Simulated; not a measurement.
**Charge state −1 of Br_i (9-fold void) in SrBr2 (Pnma)**

Aim: the structure, spin and electronic states of Br_i (9-fold void) in SrBr2 (Pnma) with charge −1. The model is a cell of 48 host atoms with 1 Br put in.

Calculated with an electronic-structure code; plane-wave PAW DFT, PBEsol; relaxation and single points of a defect supercell at fixed charge in a uniform background.

## Step 1: The structure

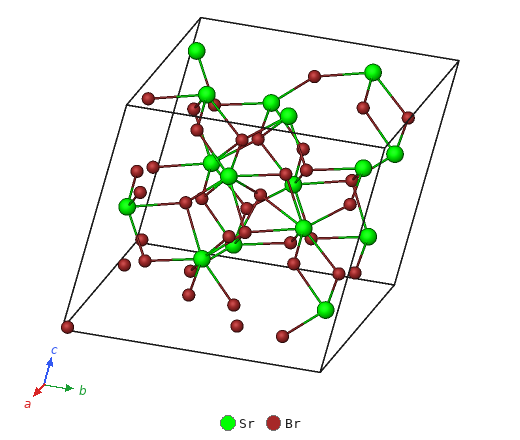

Start, viewed slightly off an axis; strontium green, bromine red. Bonds to atoms that aren't drawn are left out. Some periodic images of atoms are drawn too.

The cell holds 49 atoms: 16 Sr and 33 Br. Cell: a = 14.399 Å, b = 14.399 Å, c = 14.399 Å, α = 77.5°, β = 142.0°, γ = 115.3°. It derives from SrBr2 (space group Pnma). Nearest the centre at fractional (0.560, 0.608, 0.298): Br49 at 0.00 Å, Br46 at 3.05 Å, Br48 at 3.05 Å, Sr8 at 3.07 Å, Sr6 at 3.07 Å, Br18 at 3.09 Å, Br20 at 3.09 Å, Br36 at 3.14 Å. The cell carries charge −1.

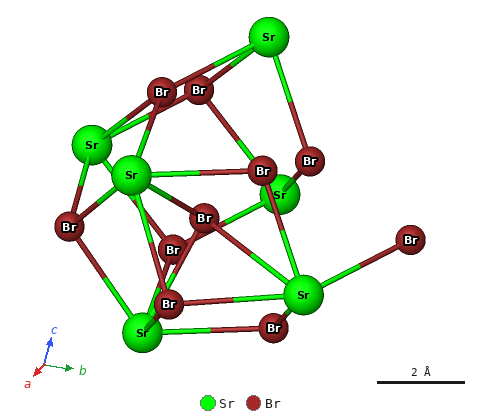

The atoms within 5 Å of the centre.

The host's dielectric constants go in as inputs: (3.26, 3.26, 3.29) for the electrons alone, (6.43, 6.55, 6.35) with the ions, computed on the host (DFPT, PBEsol).

The cell's shortest repeat is 9.4 Å.

## Step 2: Relaxation, PBEsol

The atoms start from small random displacements, which break the site symmetry. Forces are taken at the zone centre alone. The cell holds 1 electron more than the neutral one, with a uniform background that keeps it neutral on the whole.

Input file qm1.relax/input.yaml:

```yaml
crystal:
  lattice:
    - [-11.22793369, 4.68531584, 7.70129138]
    - [11.22793369, -4.68531584, 7.70129138]
    - [11.22793369, 4.68531584, -7.70129138]
  atoms:
    - { symbol: Sr, position: [0.19314351, 0.48405611, 0.5409126] }
    - { symbol: Sr, position: [0.19314351, 0.98405611, 0.0409126] }
    - { symbol: Sr, position: [0.69314351, 0.48405611, 0.0409126] }
    - { symbol: Sr, position: [0.69314351, 0.98405611, 0.5409126] }
    - { symbol: Sr, position: [0.30685649, 0.01594389, 0.4590874] }
    - { symbol: Sr, position: [0.30685649, 0.51594389, 0.9590874] }
    - { symbol: Sr, position: [0.80685649, 0.01594389, 0.9590874] }
    - { symbol: Sr, position: [0.80685649, 0.51594389, 0.4590874] }
    - { symbol: Sr, position: [0.30685649, 0.3477691, 0.2909126] }
    - { symbol: Sr, position: [0.30685649, 0.8477691, 0.7909126] }
    - { symbol: Sr, position: [0.80685649, 0.3477691, 0.7909126] }
    - { symbol: Sr, position: [0.80685649, 0.8477691, 0.2909126] }
    - { symbol: Sr, position: [0.19314351, 0.1522309, 0.7090874] }
    - { symbol: Sr, position: [0.19314351, 0.6522309, 0.2090874] }
    - { symbol: Sr, position: [0.69314351, 0.1522309, 0.2090874] }
    - { symbol: Sr, position: [0.69314351, 0.6522309, 0.7090874] }
    - { symbol: Br, position: [0.18381486, 0.00404353, 0.57022866] }
    - { symbol: Br, position: [0.18381486, 0.50404353, 0.07022866] }
    - { symbol: Br, position: [0.68381486, 0.00404353, 0.07022866] }
    - { symbol: Br, position: [0.68381486, 0.50404353, 0.57022866] }
    - { symbol: Br, position: [0.31618514, 0.49595647, 0.42977134] }
    - { symbol: Br, position: [0.31618514, 0.99595647, 0.92977134] }
    - { symbol: Br, position: [0.81618514, 0.49595647, 0.92977134] }
    - { symbol: Br, position: [0.81618514, 0.99595647, 0.42977134] }
    - { symbol: Br, position: [0.43496166, 0.37241774, 0.18745608] }
    - { symbol: Br, position: [0.43496166, 0.87241774, 0.68745608] }
    - { symbol: Br, position: [0.93496166, 0.37241774, 0.68745608] }
    - { symbol: Br, position: [0.93496166, 0.87241774, 0.18745608] }
    - { symbol: Br, position: [0.18381486, 0.1135862, 0.17977134] }
    - { symbol: Br, position: [0.18381486, 0.6135862, 0.67977134] }
    - { symbol: Br, position: [0.68381486, 0.1135862, 0.67977134] }
    - { symbol: Br, position: [0.68381486, 0.6135862, 0.17977134] }
    - { symbol: Br, position: [0.06503834, 0.25249442, 0.43745608] }
    - { symbol: Br, position: [0.06503834, 0.75249442, 0.93745608] }
    - { symbol: Br, position: [0.56503834, 0.25249442, 0.93745608] }
    - { symbol: Br, position: [0.56503834, 0.75249442, 0.43745608] }
    - { symbol: Br, position: [0.06503834, 0.12758226, 0.81254392] }
    - { symbol: Br, position: [0.06503834, 0.62758226, 0.31254392] }
    - { symbol: Br, position: [0.56503834, 0.12758226, 0.31254392] }
    - { symbol: Br, position: [0.56503834, 0.62758226, 0.81254392] }
    - { symbol: Br, position: [0.31618514, 0.3864138, 0.82022866] }
    - { symbol: Br, position: [0.31618514, 0.8864138, 0.32022866] }
    - { symbol: Br, position: [0.81618514, 0.3864138, 0.32022866] }
    - { symbol: Br, position: [0.81618514, 0.8864138, 0.82022866] }
    - { symbol: Br, position: [0.43496166, 0.24750558, 0.56254392] }
    - { symbol: Br, position: [0.43496166, 0.74750558, 0.06254392] }
    - { symbol: Br, position: [0.93496166, 0.24750558, 0.06254392] }
    - { symbol: Br, position: [0.93496166, 0.74750558, 0.56254392] }
  supercell: [1, 1, 1]
  defects:
    - { interstitial: { symbol: Br, position: [0.560456, 0.60816, 0.297704] } }
total_charge: -1
basis:
  ecutwfc: 420
  xc_grid: 2
hamiltonian:
  xc: pbesol
kpoints:
  mp_grid: { grid: [1, 1, 1] }
scf:
  occupations: { method: fixed }
  max_iter: 80
output:
  forces: true
  charged_corrections: { epsilon: [3.26, 3.26, 3.29], static_epsilon: [6.43, 6.55, 6.35] }
relax:
  f_tol: 0.03
  max_steps: 80
  random_displacement: { seed: 416 }
checkpoint:
  write: "../qm1.relax.run"
  compress: false
  write_wavefunctions: true
  write_every: 100000
```

Command:

```sh
dft run input.yaml --threads 4 --pin off --max-ram 6594MiB --backend cpu --events-out ev --progress --plain --runs-dir out
```

Numbers of over 12 decimals in the logs are rounded to 6 here.

Output:

```text
[... repeated set-up lines and file paths are left out, and long positions are rounded to six places ...]
Engine: dft, aarch64-unknown-linux-gnu
Pseudopotentials: kind: paw
Pseudopotential: Sr, paw, valence charge 10, recommended cutoff 420 eV (normal), Sr.paw
Pseudopotential: Br, paw, valence charge 7, recommended cutoff 420 eV (normal), Br.paw
Functional definition: PBEsol
  exchange = pbesol_x
  correlation = pbesol_c
Crystal: 49 atoms, lattice volume = 1620.549 Å³
Basis set: ecut = 420 eV, 31671 PW (Γ), exchange–correlation on 200×200×200 points (8 copies of the dense FFT grid, shifted against one another)
Bands: 245, of which v1, the nominal top of the filled ones, is band 196 counted from 1 (195 counted from 0)
Symmetry: 1 space group operations
k-points: 1
Non-local potential: Sr, projectors of the file, l = 0: 3, l = 1: 2, l = 2: 2
Non-local potential: Br, projectors of the file, l = 0: 2, l = 1: 2, l = 2: 2
PAW form: soft (Blöchl's): semilocal exchange-correlation on the pseudo side does not see the compensation charge
PAW frozen core: Sr, regenerated for the run's functional, and the local potential with it (the file was generated under x = pbe(κ = 0.804, μ = 0.219515), c = pbe(β = 0.066725))
PAW frozen core: Br, regenerated for the run's functional, and the local potential with it (the file was generated under x = pbe(κ = 0.804, μ = 0.219515), c = pbe(β = 0.066725))
PAW one-centre angular grid: Sr, 110 points (default); XC on 64 Gauss nodes
PAW one-centre angular grid: Br, 110 points (default); XC on 64 Gauss nodes
Initial density: superposition of atomic densities (neutral atoms scaled as one to the charged cell's electrons: chi_scale 0, normalization atom), corrected by the library's trained network
Initial wavefunctions: pseudopotential atomic-orbital guess
Functional: x = pbesol(κ = 0.804, μ = 0.123457), c = pbesol(β = 0.046)
SCF iter   1: F=—  HF=-146275.398204 eV  |F-HF|=—  |Δ(HF+E_count)|=         —  Δρ=2.96e-3  dr2=3.06e-1  ethr=1.77e-3  ⟨swp⟩=8.0  Hψ=1052  notcnv=0  defer=47
preconditioner: auto → Resta (q_TF=auto, 2.154 Å⁻¹)  ε∞=2.7  [insulator: Δε(μ)=2.833 eV  Ē_g=13.409 eV  n_scr=264 (ndim 8)  ℏωp=17.5 eV  f_vac=0.063  ε∞_Penn≈2.7]
SCF iter   2: F=—  HF=-146275.330422 eV  |F-HF|=—  |Δ(HF+E_count)|=   6.78e-2  Δρ=1.43e-3  dr2=5.76e-2  ethr=7.80e-5  ⟨swp⟩=5.0  Hψ=392  notcnv=0  defer=47
SCF iter   3: F=—  HF=-146275.321583 eV  |F-HF|=—  |Δ(HF+E_count)|=   8.84e-3  Δρ=3.95e-4  dr2=3.00e-3  ethr=1.47e-5  ⟨swp⟩=9.0  Hψ=576  notcnv=0  defer=47
SCF iter   4: F=—  HF=-146275.323010 eV  |F-HF|=—  |Δ(HF+E_count)|=   1.43e-3  Δρ=1.00e-4  dr2=2.59e-4  ethr=7.65e-7  ⟨swp⟩=4.0  Hψ=350  notcnv=0  defer=47
SCF iter   5: F=—  HF=-146275.323348 eV  |F-HF|=—  |Δ(HF+E_count)|=   3.38e-4  Δρ=2.63e-5  dr2=1.79e-5  ethr=6.61e-8  ⟨swp⟩=2.0  Hψ=312  notcnv=0  defer=47
SCF iter   6: F=-146275.323397 eV  HF=-146275.323392 eV  |F-HF|=4.84e-6  |Δ(HF+E_count)|=   4.39e-5  Δρ=9.08e-6  dr2=3.73e-6  ethr=4.58e-9  ⟨swp⟩=5.0  Hψ=789  notcnv=0
SCF 1 converged in 6 iterations: F = -146275.323397 eV  dr2 = 3.73e-6
  greatest PAW one-centre occupation: 0.986 electrons in one spin orbital (limit 2), on the Sr atom at site 9 (counted from 0), in its partial waves of l = 0
relax step   1: F+E_penalty+E_count = -146275.32339668 eV  Δ(F+E_penalty+E_count) = +0.000e0 eV  max|allowed force component| = 1.061e0 eV/Å  Δτ_max = 0.0000 Å  (6 SCF iters, dr2 threshold 2.25e-5 eV, accepted)
[... the SCF cycles and remarks between the steps are left out from here to the last step ...]
relax step   2: F+E_penalty+E_count = -146276.41603741 eV  Δ(F+E_penalty+E_count) = -1.093e0 eV  max|allowed force component| = 4.404e-1 eV/Å  Δτ_max = 0.1916 Å  (5 SCF iters, dr2 threshold 7.04e-5 eV, accepted)
relax step   3: F+E_penalty+E_count = -146276.71043753 eV  Δ(F+E_penalty+E_count) = -2.944e-1 eV  max|allowed force component| = 1.374e-1 eV/Å  Δτ_max = 0.2000 Å  (6 SCF iters, dr2 threshold 1.21e-5 eV, accepted)
relax step   4: F+E_penalty+E_count = -146276.74662836 eV  Δ(F+E_penalty+E_count) = -3.619e-2 eV  max|allowed force component| = 4.612e-2 eV/Å  Δτ_max = 0.1020 Å  (6 SCF iters, dr2 threshold 1.84e-6 eV, accepted)
SCF iter   1: F=—  HF=-146276.749630 eV  |F-HF|=—  |Δ(HF+E_count)|=         —  Δρ=4.13e-4  dr2=4.98e-3  ethr=1.26e-5  ⟨swp⟩=6.0  Hψ=567  notcnv=0  defer=47
SCF iter   2: F=—  HF=-146276.748187 eV  |F-HF|=—  |Δ(HF+E_count)|=   1.44e-3  Δρ=1.87e-4  dr2=7.19e-4  ethr=1.27e-6  ⟨swp⟩=2.0  Hψ=432  notcnv=0  defer=47
SCF iter   3: F=—  HF=-146276.748020 eV  |F-HF|=—  |Δ(HF+E_count)|=   1.66e-4  Δρ=4.46e-5  dr2=2.50e-5  ethr=1.83e-7  ⟨swp⟩=3.0  Hψ=390  notcnv=0  defer=47
SCF iter   4: F=—  HF=-146276.747944 eV  |F-HF|=—  |Δ(HF+E_count)|=   7.58e-5  Δρ=6.54e-6  dr2=1.21e-6  ethr=6.38e-9  ⟨swp⟩=2.0  Hψ=398  notcnv=0  defer=47
SCF iter   5: F=—  HF=-146276.747945 eV  |F-HF|=—  |Δ(HF+E_count)|=   4.66e-7  Δρ=2.27e-6  dr2=1.15e-7  ethr=2.55e-11  ⟨swp⟩=5.0  Hψ=936  notcnv=0
SCF iter   6: F=-146276.747945 eV  HF=-146276.747945 eV  |F-HF|=6.43e-9  |Δ(HF+E_count)|=   1.59e-7  Δρ=4.93e-7  dr2=8.69e-9  ethr=2.55e-11  ⟨swp⟩=4.0  Hψ=732  notcnv=0
SCF 5 converged in 6 iterations: F = -146276.747945 eV  dr2 = 8.69e-9
relax step   5: F+E_penalty+E_count = -146276.74794513 eV  Δ(F+E_penalty+E_count) = -1.317e-3 eV  max|allowed force component| = 9.298e-3 eV/Å  Δτ_max = 0.0265 Å  (6 SCF iters, accepted)
NSCF: frozen V_eff on 1 k-points
the band table was solved once a step of the walk had ended and its energy, with any forces and stress, was formed, with the checks that follow a solve (1323 applications of the Hamiltonian). They found nothing against the state; [...]
SCF converged after 6 iterations
Free energy (F): -146276.747945 eV
Harris-Foulkes:  -146276.747945 eV  (|F-HF|=6.43e-9)
Internal energy: -146276.747945 eV  (E = F + TS)
E sigma→0 (E₀):  -146276.747945 eV
Fermi energy:    3.607531 eV
--- Per-component energies (eV) ---
  E_band       = -2438.171253
  E_kinetic    = 8362.654120
  E_local      = -19529.051720  (includes V_loc(G=0)·N_el)
  E_nonlocal   = 5587.251074
  E_hartree    = 5122.969505
  E_xc         = -11411.330143
  E_vxc        = -6054.351259  (∫ρ·V_xc dr)
  E_paw        = -115004.957609  (= ΣΔE_a)
  E_vpaw       = -1050.612296  (= ΣTr[D̂ρ^β])
  E_aug_tail   = -0.000026  (compensation charges beyond the density's cutoff)
  E_ewald      = -19409.477626
  E_core_change = 5.194480  (= ΣΔE_core)
  E_smearing   = -0.000000  (= −TS)
  E_closure    = 0.000000  (closes the sum)
  E_deformation_potential = -10.932787  (in the stress; not in F)
  Σ components = -146276.747945   (vs F -146276.747945, Δ=0.00e0)
--- Forces (eV/Å), atoms counted from 1 ---
  atom   1  Sr     0.00108341    -0.00027952    -0.00046789
  atom   2  Sr    -0.00169340    -0.00011611     0.00040449
  [... 3 atoms left out ...]
  atom   6  Sr     0.00432497     0.00151489     0.00317808
  [... 1 atom left out ...]
  atom   8  Sr     0.00454229    -0.00191744     0.00294098
  [... 9 atoms left out ...]
  atom  18  Br     0.00043455     0.00130211    -0.00190940
  [... 1 atom left out ...]
  atom  20  Br     0.00010929    -0.00176559    -0.00070641
  [... 4 atoms left out ...]
  atom  25  Br    -0.00129291    -0.00038769    -0.00083515
  [... 6 atoms left out ...]
  atom  32  Br     0.00103712     0.00008999     0.00064417
  [... 3 atoms left out ...]
  atom  36  Br     0.00038077     0.00019460    -0.00227202
  [... 9 atoms left out ...]
  atom  46  Br    -0.00139552    -0.00074363     0.00333658
  [... 1 atom left out ...]
  atom  48  Br    -0.00061484     0.00083983     0.00323053
  atom  49  Br    -0.00030451     0.00077252     0.00504396
  max |Σ_I F_I| component: 7.48e-5 eV/Å
--- Charged-cell corrections in eV (Makov–Payne, q = -1.000 e, ε = [6.430, 6.550, 6.350]) ---
  F (periodic)     = -146276.747945  (uncorrected; the corrections below are reported, never added to it)
  E_corr1          = +0.260469  (monopole, q²α_M/2ε̄L, of the cell on which ε is isotropic)
  F Makov-Payne    = -146276.487477  (F + E_corr1; no measured alignment; for a localised charge, not one spread in a band: unchecked)
  no potential alignment in this run, which stands beside a crystal: run the host's input off dft write-host-input, and read the two finished runs by dft place-levels (neither reads a slab, a wire or a sheet, whose cell leaves a vacuum)
--- Band table (eV) ---
  k-point 0: bands = ["-30.2754", "-30.2728", "-30.2707", "-30.2602", [... 237 left out ...] "9.5931", "9.6385", "9.6497", "9.6751"]
--- Relaxed structure (5 steps of the walk, 5 accepted, 0 SCFs on fresh bases) ---
  F+E_penalty+E_count = -146276.74794513 eV   max|allowed force component| = 9.298e-3 eV/Å
  atoms:
    - { symbol: Sr, position: [0.191021, 0.482273, 0.540765] }
    - { symbol: Sr, position: [0.194805, 0.986135, 0.040779] }
    [... 3 atoms left out ...]
    - { symbol: Sr, position: [0.318223, 0.520928, 0.971570] }
    [... 1 atom left out ...]
    - { symbol: Sr, position: [0.798890, 0.520938, 0.452213] }
    [... 9 atoms left out ...]
    - { symbol: Br, position: [0.157420, 0.499480, 0.052215] }
    [... 1 atom left out ...]
    - { symbol: Br, position: [0.696694, 0.499446, 0.591514] }
    [... 4 atoms left out ...]
    - { symbol: Br, position: [0.427197, 0.353505, 0.175866] }
    [... 6 atoms left out ...]
    - { symbol: Br, position: [0.691988, 0.612488, 0.169934] }
    [... 3 atoms left out ...]
    - { symbol: Br, position: [0.559143, 0.759690, 0.449946] }
    [... 9 atoms left out ...]
    - { symbol: Br, position: [0.407128, 0.757500, 0.028374] }
    [... 1 atom left out ...]
    - { symbol: Br, position: [0.978634, 0.757476, 0.599796] }
    - { symbol: Br, position: [0.571392, 0.620369, 0.298464] }
```

Wall time 49 s (4 threads of Arm Neoverse V1, shared host); peak memory 1.7 GiB.

Step by step:

| step | energy less that of the first step (eV) | largest force component (eV/Å) |
| --- | --- | --- |
| 1 | 0.0000 | 1.0610 |
| 2 | -1.0926 | 0.4404 |
| 3 | -1.3870 | 0.1374 |
| 4 | -1.4232 | 0.0461 |
| 5 | -1.4245 | 0.0093 |

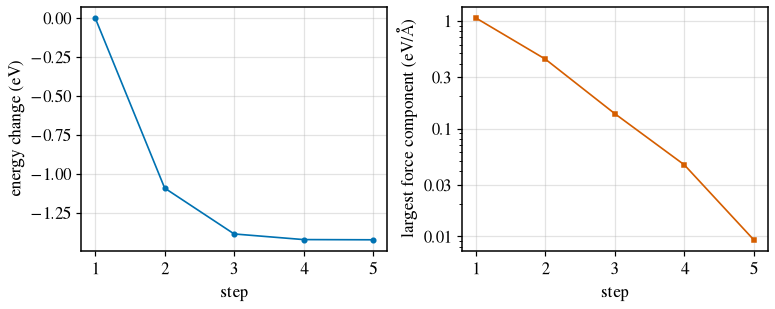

Energy and largest force along the relaxation.

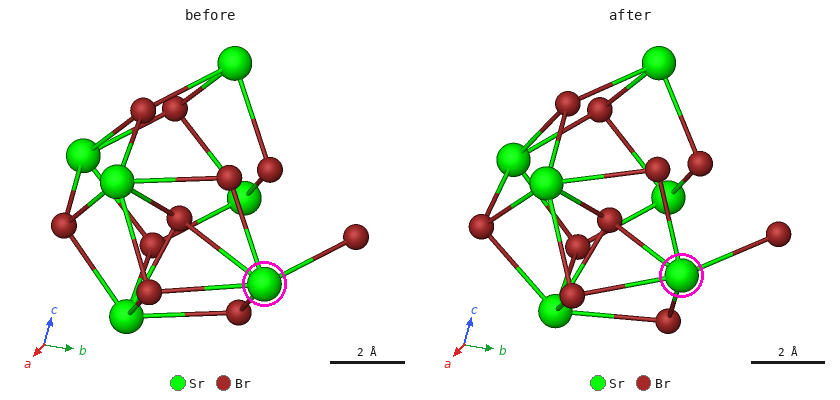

Before and after: the atoms that start within 5 Å of the centre. Sr12, which moves most, is ringed if it is among them.

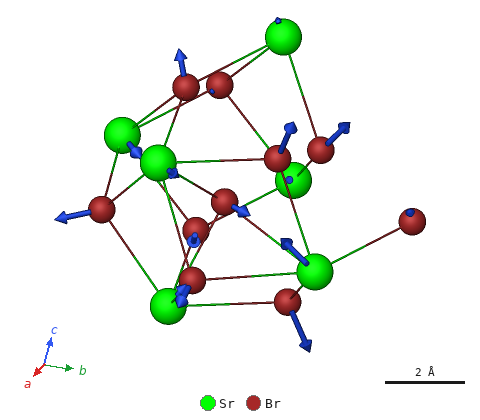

Displacements in the relaxation from the typed sites near the centre, exaggerated, the mean shift taken out; the longest in the cell stands for 0.37 Å.

The atoms that moved most (Å, from the sites as typed, ahead of the random displacement, the mean shift of all atoms taken out):

| atom | dx | dy | dz | length |
| --- | --- | --- | --- | --- |
| Sr12 | 0.055 | 0.000 | -0.365 | 0.369 |
| Br46 | 0.042 | -0.335 | 0.129 | 0.361 |
| Br48 | 0.041 | 0.335 | 0.129 | 0.361 |
| Br36 | 0.288 | 0.000 | -0.083 | 0.300 |
| Br25 | -0.254 | 0.000 | -0.113 | 0.279 |
| Sr10 | -0.091 | 0.000 | 0.252 | 0.268 |
| Br32 | -0.214 | 0.000 | 0.133 | 0.252 |
| Br18 | 0.044 | -0.184 | -0.097 | 0.213 |

The largest force component ends at 0.0093 eV/Å, within the tolerance of 0.03 eV/Å. The energy fell by 1.42 eV, counted from the randomly displaced start.

Neighbours of Br49 at the end:

| atom | distance (Å) |
| --- | --- |
| Sr6 | 2.982 |
| Sr8 | 2.982 |
| Sr12 | 3.257 |
| Br46 | 3.285 |
| Br48 | 3.285 |
| Br18 | 3.406 |
| Br20 | 3.406 |
| Br36 | 3.408 |
| Br32 | 3.432 |

[end of part 1 of 2]

[Logs are printed without paths, hosts, clocks, repeated set-up lines and the standing remarks that a program may print on its own settings, such as how far it seeks lower states.]

[Hosts, paths, dates, database ids (printed as entryN), source tags and the programs' standing remarks are cut or masked in the printed files.]

[A defect's name tells the site on which it was built; relaxed atoms can leave that site.]

[For some hosts the program warned that the k-mesh of the response run may be too coarse for force constants and the static dielectric constant; such warnings are not shown here.]
